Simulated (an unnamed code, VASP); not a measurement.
# Cross-check of CdSe (Cadmoselite) between VASP and the unnamed code, part 3 of 3

Wanted: the spread between two codes on one cell, functional and k mesh.

VASP 6.6.1 and the unnamed code.

So far. Step 4 (Differences): The forces differ by 0.8 meV/Å r.m.s., which is 3.3 % of the r.m.s. force of 0.02 eV/Å (both taken over all components). Among the levels compared (up to four filled and three empty ones at each point), filled levels agree within 24 meV and empty ones within 27 meV.

**5. VASP: band structure, r2SCANh (continued)**

Level of this step: r2SCANh; plane waves and PAW (Cd, Se) (VASP).

Numbers of over 12 decimals in the logs are rounded to 6 here.

OUTCAR, selected parts (step 5):

```text
 POSITION                                       TOTAL-FORCE (eV/Angst)
 -----------------------------------------------------------------------------------
     -0.00000      2.48203      0.00000        -0.000000     -0.000000      0.046281
      2.14950      1.24101      3.50500        -0.000000      0.000000      0.046281
     -0.00000      2.48203      2.64130        -0.000000     -0.000000     -0.046281
      2.14950      1.24101      6.14630         0.000000      0.000000     -0.046281
 -----------------------------------------------------------------------------------
    total drift:                                0.000034      0.000014     -0.004083

  FREE ENERGIE OF THE ION-ELECTRON SYSTEM (eV)
  ---------------------------------------------------
  free  energy   TOTEN  =       -67.3624643727 eV

  energy  without entropy=      -67.3624643727  energy(sigma->0) =      -67.36246437

[... 2 parts as in an earlier step ...]

[... 1 further part left out ...]
[key lines of the parts left out:]
E-fermi :   0.4446
```

**6. The unnamed code: band structure, r2SCANh**

The same cell, functional, mesh and smearing now go to the unnamed code, which takes its cutoff from its data sets.

Contents of input.yaml:

```yaml
crystal:
  lattice:
    - [4.299, 0.0, 0.0]
    - [-2.1495, 3.7230432109, 0.0]
    - [0.0, 0.0, 7.01]
  atoms:
    - { symbol: Cd, position: [0.3333333333, 0.6666666667, 0.0] }
    - { symbol: Cd, position: [0.6666666667, 0.3333333333, 0.5] }
    - { symbol: Se, position: [0.3333333333, 0.6666666667, 0.37679] }
    - { symbol: Se, position: [0.6666666667, 0.3333333333, 0.87679] }
hamiltonian:
  xc: r2scanh
  pseudopotentials: { kind: paw }
kpoints:
  mp_grid: { grid: [4, 4, 2] }
  band_path:
    path:
      - [0.0, 0.0, 0.0]
      - [0.4, 0.0, 0.0]
      - [0.4, 0.2, 0.0]
      - [0.2, 0.2, 0.0]
      - [0.0, 0.0, 0.1]
      - [0.0, 0.0, 0.5]
      - [0.4, 0.0, 0.5]
      - [0.4, 0.2, 0.5]
      - [0.2, 0.2, 0.5]
      - [0.5, 0.0, 0.4]
      - [0.33333, 0.33333, 0.0]
      - [0.33333, 0.33333, 0.5]
    npoints: 1
scf:
  occupations: { method: gaussian, width: 0.02 }
  n_extra_bands: 8
output:
  forces: true
  stress: true
  eigenvalues: true
  write_density: true
  write_potential: true
  elf: true
  volumetric_format: npy
```

Command:

```
$ dft run input.yaml --threads 4 --pin off --max-ram 9216MiB --backend cpu --events-out ev --progress --plain --runs-dir out
```

The program printed:

```text
[...]
Crystal: 4 atoms, lattice volume = 112.198 Å³
Basis set: ecut = 500 eV, 2851 PW (Γ), exchange–correlation on 128×128×216 points (64 copies of the dense FFT grid, shifted against one another)
Bands: 44, of which v1, the nominal top of the filled ones, is band 36 counted from 1 (35 counted from 0)
Symmetry: 12 space group operations
[...]
k-points: 8 of 32
[...]
--- Band table (eV; the first three rows and the last of 8) ---
  k-point 0: bands = [... 32 lower, 6.1028, 6.8598, 6.9010, 6.9010, 8.6238, 10.1583, 13.9139, 13.9139, ... 4 higher]
  k-point 1: bands = [... 32 lower, 6.4846, 6.4846, 6.4846, 6.4846, 10.3326, 10.3326, 13.8256, 13.8256, ... 4 higher]
  k-point 2: bands = [... 32 lower, 4.7533, 5.4689, 6.3763, 6.4939, 10.5370, 11.4263, 13.0782, 13.8922, ... 4 higher]
  k-point 7: bands = [... 32 lower, 4.7406, 4.7406, 5.6523, 5.6523, 11.6923, 11.6923, 13.4841, 13.4841, ... 4 higher]
[key lines of the parts left out:]
Free energy (F): -27494.905848 eV
Fermi energy:    7.762499 eV
P = ⅓ Tr σ = 1.3821 GPa (13.821 kbar)
```

Elapsed: 2.6 min, on 4 threads of AMD EPYC 7571, shared host; peak memory 1.7 GiB; 9.5 min of CPU time.

**7. Side by side**

Both answers:

| quantity | unnamed code | VASP | difference |
| --- | --- | --- | --- |
| gap over the path points (eV) | 1.723 | 1.718 | +0.005 |

Forces (eV/Å; atoms numbered as in POSCAR):

| atom | unnamed code x, y, z | VASP x, y, z |
| --- | --- | --- |
| Cd1 | 0.000, 0.000, 0.044 | 0.000, 0.000, 0.046 |
| Cd2 | 0.000, 0.000, 0.044 | 0.000, 0.000, 0.046 |
| Se3 | 0.000, 0.000, -0.044 | 0.000, 0.000, -0.046 |
| Se4 | 0.000, 0.000, -0.044 | 0.000, 0.000, -0.046 |

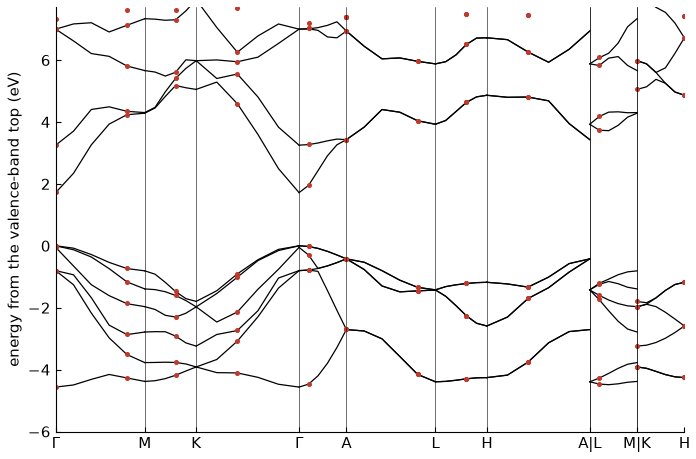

Bands from VASP (lines) and levels from the unnamed code (dots). Dots without a line are higher empty bands that the VASP plot leaves out.

Levels at points of the path, from each program's valence-band top (eV; 4 filled, then empty):

| k (reciprocal lattice) | unnamed code | VASP |
| --- | --- | --- |
| 0.000 0.000 0.000 | -0.80 -0.04 0.00 0.00 1.72 3.26 7.01 | -0.80 -0.05 0.00 0.00 1.72 3.25 7.00 |
| 0.400 0.000 0.000 | -2.86 -1.86 -1.16 -0.73 4.23 4.35 5.81 | -2.87 -1.87 -1.17 -0.73 4.24 4.34 5.81 |
| 0.400 0.200 0.000 | -2.91 -2.29 -1.60 -1.47 5.17 5.41 5.61 | -2.92 -2.30 -1.61 -1.48 5.18 5.41 5.61 |
| 0.200 0.200 0.000 | -2.73 -2.13 -1.01 -0.90 4.58 5.55 5.95 | -2.74 -2.14 -1.01 -0.91 4.59 5.55 5.95 |
| 0.000 0.000 0.100 | -0.78 -0.29 -0.02 -0.02 1.96 3.27 7.02 | -0.78 -0.30 -0.02 -0.02 1.95 3.27 7.01 |
| 0.000 0.000 0.500 | -0.42 -0.42 -0.42 -0.42 3.43 3.43 6.92 | -0.42 -0.42 -0.42 -0.42 3.43 3.43 6.94 |
| 0.400 0.000 0.500 | -1.45 -1.45 -1.34 -1.34 4.04 4.04 5.96 | -1.46 -1.46 -1.34 -1.34 4.04 4.04 5.96 |
| 0.400 0.200 0.500 | -2.25 -2.25 -1.21 -1.21 4.63 4.63 6.50 | -2.26 -2.26 -1.22 -1.22 4.63 4.63 6.50 |
| 0.200 0.200 0.500 | -1.70 -1.70 -1.32 -1.32 4.81 4.81 6.26 | -1.70 -1.70 -1.33 -1.33 4.80 4.80 6.26 |
| 0.500 0.000 0.400 | -1.73 -1.59 -1.24 -1.21 3.74 4.18 5.83 | -1.74 -1.60 -1.25 -1.21 3.73 4.18 5.83 |

The forces differ by 1.0 meV/Å r.m.s., which is 3.9 % of the r.m.s. force of 0.03 eV/Å (both taken over all components). Among the levels compared (up to four filled and three empty ones at each point), filled levels agree within 10 meV and empty ones within 14 meV.

**8. Summary of results**

- difference in gap over the path points (band structure, r2SCAN0): -0.0059 eV
- difference in gap over the path points (band structure, r2SCANh): 0.0050 eV

What this shows: The difference in gap over the path points is -0.0059 eV (band structure, r2SCAN0), within the 0.08 eV picked in this series as the mark of a large difference. How closely two codes agree says nothing of how well the functional describes the real material.

[Lines on the potential files, build, host, timing and source positions are cut from VASP's logs without a mark.]

[Logs are printed without paths, hosts, clocks, repeated set-up lines and the standing remarks that a program may print on its own settings, such as how far it seeks lower states.]

[Hosts, paths, dates, database ids (printed as entryN), source tags and the programs' standing remarks are cut or masked in the printed files.]
